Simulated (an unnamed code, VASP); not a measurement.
**Fe2P2O7 in two plane-wave programs**

One calculation is typed for both programs; each brings its own data sets and cutoff. How far apart do they land?

Method: plane waves, with VASP 6.6.1 beside it; single point at LDA, DFT+U, in the unnamed code.

## 1. The starting structure

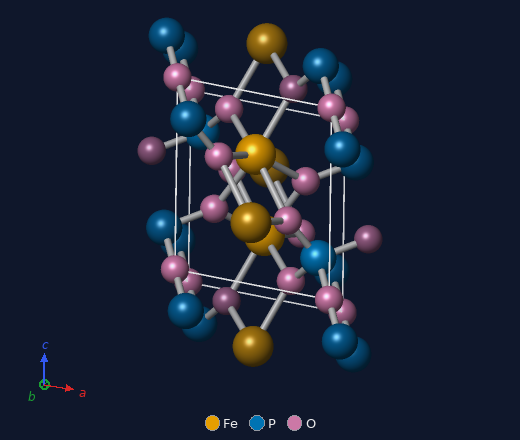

The starting structure, seen slightly off an axis (iron orange, phosphorus blue, oxygen pink). Some periodic images of atoms are drawn too.

As a file:

```cif
data_structure
_symmetry_space_group_name_H-M 'P-1'
_symmetry_Int_Tables_number 2
_cell_length_a 4.4453
_cell_length_b 5.1641
_cell_length_c 5.3641
_cell_angle_alpha 103.939
_cell_angle_beta 97.559
_cell_angle_gamma 98.828
_cell_volume 116.26
loop_
_atom_site_label
_atom_site_type_symbol
_atom_site_symmetry_multiplicity
_atom_site_Wyckoff_symbol
_atom_site_fract_x
_atom_site_fract_y
_atom_site_fract_z
_atom_site_occupancy
Fe1 Fe 2 i 0.48433 0.31642 0.69665 1
P1 P 2 i 0.09284 0.77999 0.78296 1
O1 O 2 i 0.28216 0.61752 0.92132 1
O2 O 2 i 0.28059 0.93273 0.62767 1
O3 O 2 i 0.21477 0.38544 0.37538 1
O4 O 1 a 0.00000 0.00000 0.00000 1
```

## 2. VASP: single point, LDA, DFT+U

With cell and atoms fixed, the geometry can't cause a difference; cores, projectors, grids and the points listed under the comparison can.

Lines of VASP's logs that name or quote its potential files are left out.

File INCAR:

```
SYSTEM = Fe2P2O7
PREC = Normal
ENCUT = 480
EDIFF = 1E-06
NELM = 150
ISMEAR = 0
SIGMA = 0.05
LREAL = .FALSE.
ALGO = Normal
GGA = CA
NBANDS = 45
LDAU = .TRUE.
LDAUTYPE = 2
LDAUL = 2 -1 -1
LDAUU = 2 0 0
LDAUJ = 0 0 0
LDAUPRINT = 1
LASPH = .TRUE.
LMAXMIX = 4
LORBIT = 11
LWAVE = .FALSE.
LCHARG = .FALSE.
KPAR = 2
AMIX = 0.2
BMIX = 1E-04
AMIX_MAG = 0.8
BMIX_MAG = 1E-04
```

File POSCAR:

```
Fe2P2O7
1.0
    4.4452338928      0.0098022343      0.0228697615
   -0.8037541596      5.1011203660     -0.0094832425
   -0.7288915193     -1.4134316752      5.1229344860
Fe P O
2 2 7
Direct
    0.4843319318      0.3164194366      0.6966524948
    0.5156680682      0.6835805634      0.3033475052
    0.0928446498      0.7799942829      0.7829621338
    0.9071553502      0.2200057171      0.2170378662
    0.2821569086      0.6175228078      0.9213215895
    0.7178430914      0.3824771922      0.0786784105
    0.2805885902      0.9327297318      0.6276664447
    0.7194114098      0.0672702682      0.3723335553
    0.2147719566      0.3854355529      0.3753819963
    0.7852280434      0.6145644471      0.6246180037
    0.0000000000      0.0000000000      0.0000000000
```

File KPOINTS:

```
Automatic mesh
0
Gamma
4 4 3
0 0 0
```

Potentials, in the order of the species: Fe, P and O (LDA family, release 64).

On the command line:

```
$ mpirun -np 2 vasp_std
```

Numbers of over 12 decimals in the logs are rounded to 6 here.

Log:

```text
[banner, memory and clock lines left out]
running    2 mpi-ranks, on    1 nodes
 distrk:  each k-point on    1 cores,    2 groups
 distr:  one band on    1 cores,    1 groups

 POSCAR found type information on POSCAR FeP O
 POSCAR found :  3 types and      11 ions
 LDA part: xc-table for (Slater(with rela. corr.)+CA(PZ))
 , standard interpolation
 POSCAR, INCAR and KPOINTS ok, starting setup
 FFT: planning ... GRIDC
 FFT: planning ... GRID_SOFT
 FFT: planning ... GRID
 WAVECAR not read
 entering main loop
       N       E                     dE             d eps       ncg     rms          rms(c)
DAV:   1     0.756078125402E+03    0.75608E+03   -0.30141E+04  2340   0.151E+03
DAV:   2     0.176712486482E+02   -0.73841E+03   -0.68637E+03  2461   0.415E+02
DAV:   3    -0.896917915469E+02   -0.10736E+03   -0.10414E+03  2936   0.182E+02
DAV:   4    -0.941013206103E+02   -0.44095E+01   -0.43589E+01  3208   0.402E+01
DAV:   5    -0.942875646464E+02   -0.18624E+00   -0.18579E+00  3280   0.715E+00    0.378E+01
DAV:   6    -0.853405409739E+02    0.89470E+01   -0.20766E+01  3488   0.341E+01    0.270E+01
DAV:   7    -0.845100654877E+02    0.83048E+00   -0.70025E+00  3440   0.144E+01    0.162E+01
DAV:   8    -0.848313880039E+02   -0.32132E+00   -0.10194E+00  3264   0.112E+01    0.583E+00
DAV:   9    -0.849639614237E+02   -0.13257E+00   -0.67853E-01  3488   0.109E+01    0.236E+00
DAV:  10    -0.849029598362E+02    0.61002E-01   -0.30954E-01  3376   0.696E+00    0.897E-01
DAV:  11    -0.849123768044E+02   -0.94170E-02   -0.33030E-02  2976   0.125E+00    0.581E-01
DAV:  12    -0.849103630486E+02    0.20138E-02   -0.24721E-02  3504   0.131E+00    0.219E-01
DAV:  13    -0.849105840961E+02   -0.22105E-03   -0.29376E-03  3408   0.512E-01    0.104E-01
DAV:  14    -0.849106352294E+02   -0.51133E-04   -0.35170E-04  3488   0.223E-01    0.428E-02
DAV:  15    -0.849106351473E+02    0.82038E-07   -0.59652E-05  3576   0.749E-02    0.271E-02
DAV:  16    -0.849106317177E+02    0.34296E-05   -0.19607E-05  3592   0.379E-02    0.135E-02
DAV:  17    -0.849106318386E+02   -0.12082E-06   -0.28288E-06  2056   0.165E-02
   1 F= -.84910632E+02 E0= -.84910632E+02  d E =-.962722E-19
```

Hardware: 2 MPI ranks of Intel Xeon Platinum 8259CL at 2.50GHz (Skylake/Cascade Lake), shared host.

OUTCAR, selected parts (step 2):

```text
ion  position               nearest neighbor table
   1  0.484  0.316  0.697-   7 1.97  10 2.02   6 2.09   9 2.10   5 2.12   8 2.36
   2  0.516  0.684  0.303-   8 1.97   9 2.02   5 2.09  10 2.10   6 2.12   7 2.36
   3  0.093  0.780  0.783-  10 1.52   7 1.52   5 1.52  11 1.57
   4  0.907  0.220  0.217-   9 1.52   8 1.52   6 1.52  11 1.57
   5  0.282  0.618  0.921-   3 1.52   2 2.09   1 2.12
   6  0.718  0.382  0.079-   4 1.52   1 2.09   2 2.12
   7  0.281  0.933  0.628-   3 1.52   1 1.97   2 2.36
   8  0.719  0.067  0.372-   4 1.52   2 1.97   1 2.36
   9  0.215  0.385  0.375-   4 1.52   2 2.02   1 2.10
  10  0.785  0.615  0.625-   3 1.52   1 2.02   2 2.10
  11  0.000  0.000  0.000-   3 1.57   4 1.57

  LATTYP: Found a triclinic cell.
 ALAT       =     5.1640623224
 B/A-ratio  =     1.6060563418
 C/A-ratio  =     0.8608152366
 COS(alpha) =     0.0104778754
 COS(beta)  =     0.1534725855
 COS(gamma) =     0.7784424703

 Subroutine GETGRP returns: Found  2 space group operations
 (whereof  2 operations were pure point group operations)

The static configuration has the point symmetry S_2 .

 Found     26 irreducible k-points:

   k-points           NKPTS =     26   k-points in BZ     NKDIM =     26   number of bands    NBANDS=     45

   dimension x,y,z NGX =    24 NGY =   28 NGZ =   30
   dimension x,y,z NGXF=    48 NGYF=   56 NGZF=   60

   ENCUT  =  480.0 eV  35.28 Ry    5.94 a.u.   7.94  9.23  9.58*2*pi/ulx,y,z

   NELECT =      68.0000    total number of electrons

 k-points in reciprocal lattice and weights: Automatic mesh
   0.00000000  0.00000000  0.00000000       0.021
   0.25000000 -0.00000000  0.00000000       0.042
   0.50000000 -0.00000000  0.00000000       0.021
  -0.00000000  0.25000000  0.00000000       0.042
   0.25000000  0.25000000  0.00000000       0.042
   0.50000000  0.25000000  0.00000000       0.042
  -0.25000000  0.25000000  0.00000000       0.042
  -0.00000000  0.50000000  0.00000000       0.021
   0.25000000  0.50000000  0.00000000       0.042
[...]
0.50000000 -0.25000000  0.33333333       0.042
  -0.25000000 -0.25000000  0.33333333       0.042

atom =   1  type =  1  l = 2

 onsite density matrix

spin component  1

  0.4766  0.1085  0.2342 -0.1370  0.2473
  0.1085  0.7679  0.1173  0.2929 -0.0293
  0.2342  0.1173  0.6313 -0.2225 -0.1502
 -0.1370  0.2929 -0.2225  0.4610  0.0249
  0.2473 -0.0293 -0.1502  0.0249  0.8086

spin component  2

 occupancies and eigenvectors

  o =  0.1363  v = -0.4433  0.4560 -0.1754 -0.7318  0.1708  0.0000  0.0000  0.0000  0.0000  0.0000      0.0000  0.0000  0.0000  0.0000  0.0000  0.0000  0.0000  0.0000  0.0000  0.0000
  o =  0.1363  v =  0.0000  0.0000  0.0000  0.0000  0.0000 -0.4433  0.4560 -0.1754 -0.7318  0.1708      0.0000  0.0000  0.0000  0.0000  0.0000  0.0000  0.0000  0.0000  0.0000  0.0000
  o =  0.1787  v =  0.0000  0.0000  0.0000  0.0000  0.0000 -0.6358 -0.1133  0.6106  0.2568  0.3797      0.0000  0.0000  0.0000  0.0000  0.0000  0.0000  0.0000  0.0000  0.0000  0.0000
  o =  0.1787  v = -0.6358 -0.1133  0.6106  0.2568  0.3797  0.0000  0.0000  0.0000  0.0000  0.0000      0.0000  0.0000  0.0000  0.0000  0.0000  0.0000  0.0000  0.0000  0.0000  0.0000
  o =  0.9380  v = -0.1320 -0.1204 -0.6853  0.3165  0.6310  0.0000  0.0000  0.0000  0.0000  0.0000      0.0000  0.0000  0.0000  0.0000  0.0000  0.0000  0.0000  0.0000  0.0000  0.0000
  o =  0.9380  v =  0.0000  0.0000  0.0000  0.0000  0.0000 -0.1320 -0.1204 -0.6853  0.3165  0.6310      0.0000  0.0000  0.0000  0.0000  0.0000  0.0000  0.0000  0.0000  0.0000  0.0000
  o =  0.9459  v =  0.4655 -0.4229  0.2675 -0.4815  0.5487  0.0000  0.0000  0.0000  0.0000  0.0000      0.0000  0.0000  0.0000  0.0000  0.0000  0.0000  0.0000  0.0000  0.0000  0.0000
  o =  0.9459  v =  0.0000  0.0000  0.0000  0.0000  0.0000  0.4655 -0.4229  0.2675 -0.4815  0.5487      0.0000  0.0000  0.0000  0.0000  0.0000  0.0000  0.0000  0.0000  0.0000  0.0000
  o =  0.9465  v =  0.0000  0.0000  0.0000  0.0000  0.0000 -0.4064 -0.7654 -0.2348 -0.2578 -0.3569      0.0000  0.0000  0.0000  0.0000  0.0000  0.0000  0.0000  0.0000  0.0000  0.0000
  o =  0.9465  v = -0.4064 -0.7654 -0.2348 -0.2578 -0.3569  0.0000  0.0000  0.0000  0.0000  0.0000      0.0000  0.0000  0.0000  0.0000  0.0000  0.0000  0.0000  0.0000  0.0000  0.0000

atom =   2  type =  1  l = 2

 onsite density matrix

spin component  1

spin component  2

 occupancies and eigenvectors

 average (electrostatic) potential at core
       1 -44.7355       2 -44.7355       3 -87.8402       4 -87.8402       5 -72.7609
       6 -72.7609       7 -72.5353       8 -72.5353       9 -72.8120      10 -72.8120
      11 -73.9933

 E-fermi :   4.6275

 k-point     1 :       0.0000    0.0000    0.0000
  band No.  band energies     occupation
    ...
     30       3.7870      2.00000
     31       3.8406      2.00000
     32       3.9987      2.00000
     33       4.0991      2.00000
     34       4.2744      2.00000
     35       5.5782      0.00000
     36       5.6080      0.00000
     37       5.7124      0.00000
     38       6.1170      0.00000
     39       7.8102      0.00000
    ...

 k-point     2 :       0.2500   -0.0000    0.0000
  band No.  band energies     occupation
    ...
     30       3.7828      2.00000
     31       3.8181      2.00000
     32       4.0039      2.00000
     33       4.1382      2.00000
     34       4.1970      2.00000
     35       5.6003      0.00000
     36       5.7103      0.00000
     37       5.9475      0.00000
     38       6.2940      0.00000
     39       8.6692      0.00000
    ...

 k-point     3 :       0.5000   -0.0000    0.0000
  band No.  band energies     occupation
    ...
     30       3.7957      2.00000
     31       3.8109      2.00000
     32       4.0402      2.00000
     33       4.1044      2.00000
     34       4.1330      2.00000
     35       5.6158      0.00000
     36       5.8594      0.00000
     37       6.2120      0.00000
     38       6.4634      0.00000
     39       9.8772      0.00000
    ...

 k-point     4 :      -0.0000    0.2500    0.0000
  band No.  band energies     occupation
    ...
     30       3.7531      2.00000
     31       3.9341      2.00000
     32       4.0279      2.00000
     33       4.1114      2.00000
     34       4.1690      2.00000
     35       5.5172      0.00000
     36       5.6635      0.00000
     37       5.8542      0.00000
     38       6.1808      0.00000
     39       8.5647      0.00000
    ...

 k-point     5 :       0.2500    0.2500    0.0000
  band No.  band energies     occupation
    ...
     30       3.7544      2.00000
     31       3.9498      2.00000
     32       4.0301      2.00000
     33       4.0871      2.00000
     34       4.1080      2.00000
     35       5.5138      0.00000
     36       5.7240      0.00000
     37       6.1197      0.00000
     38       6.3330      0.00000
     39       9.5331      0.00000
    ...

 k-point     6 :       0.5000    0.2500    0.0000
  band No.  band energies     occupation
    ...
     30       3.7662      2.00000
     31       3.8666      2.00000
     32       4.0476      2.00000
     33       4.1373      2.00000
     34       4.1742      2.00000
     35       5.6280      0.00000
     36       5.7823      0.00000
     37       6.0823      0.00000
     38       6.3431      0.00000
     39      10.2210      0.00000
    ...

  Total       -6.5275279     -5.7104114    -10.0199313      2.3949032     -0.5624268      0.7769076
  in kB      -89.9574294    -78.6965514   -138.0870800     33.0047365     -7.7509393     10.7067507
  external PRESSURE =    -102.2470203 kB  Pullay stress =       0.0000000 kB

  energy-cutoff  :      480.00
  volume of cell :      116.26
      direct lattice vectors                 reciprocal lattice vectors
     4.445233893  0.009802234  0.022869761     0.224666996  0.035477107  0.041753869
    -0.803754160  5.101120366 -0.009483243    -0.000709983  0.196023855  0.053982503
    -0.728891519 -1.413431675  5.122934486    -0.001004271  0.000204490  0.195114154

 POSITION                                       TOTAL-FORCE (eV/Angst)
 -----------------------------------------------------------------------------------
      1.39086      0.63417      3.57698         0.393035      1.196147     -0.657521
      1.52173      3.06332      1.55934        -0.393035     -1.196147      0.657521
     -0.78490      2.87309      4.00579         0.005970      0.535214      0.120918
      3.69749      0.82440      1.13053        -0.005970     -0.535214     -0.120918
      0.08637      1.85060      4.72047         0.539103     -0.846231      0.533268
      2.82621      1.84689      0.41585        -0.539103      0.846231     -0.533268
      0.04010      3.87355      3.21307         0.083950      0.228134     -0.338393
      2.87249     -0.17606      1.92326        -0.083950     -0.228134      0.338393
      0.37130      1.43768      1.92431         1.199194      0.202223      0.738586
      2.54128      2.25981      3.21201        -1.199194     -0.202223     -0.738586
      0.00000      0.00000      0.00000         0.000000      0.000000     -0.000000
 -----------------------------------------------------------------------------------
    total drift:                                0.000000      0.000000     -0.000000

  FREE ENERGIE OF THE ION-ELECTRON SYSTEM (eV)
  ---------------------------------------------------
  free  energy   TOTEN  =       -84.9106318386 eV

  energy  without entropy=      -84.9106318386  energy(sigma->0) =      -84.91063184

 total charge
# of ion       s       p       d       tot
------------------------------------------
    1        0.268   0.359   6.265   6.893
    2        0.268   0.359   6.265   6.893
    3        0.915   1.533   0.000   2.449
    4        0.915   1.533   0.000   2.449
    5        1.549   3.575   0.000   5.124
    6        1.549   3.575   0.000   5.124
    7        1.553   3.578   0.000   5.131
    8        1.553   3.578   0.000   5.131
    9        1.550   3.598   0.000   5.148
   10        1.550   3.598   0.000   5.148
   11        1.537   3.751   0.000   5.288
--------------------------------------------------
tot         13.210  29.037  12.531  54.778
```

The run ends at a pressure of -10.22 GPa, with forces up to 1.4 eV/Å.

(Part 1 of 2 ends here.)

[Lines on the potential files, build, host, timing and source positions are cut from VASP's logs without a mark.]

[Logs are printed without paths, hosts, clocks, repeated set-up lines and the standing remarks that a program may print on its own settings, such as how far it seeks lower states.]

[Hosts, paths, dates, database ids (printed as entryN), source tags and the programs' standing remarks are cut or masked in the printed files.]
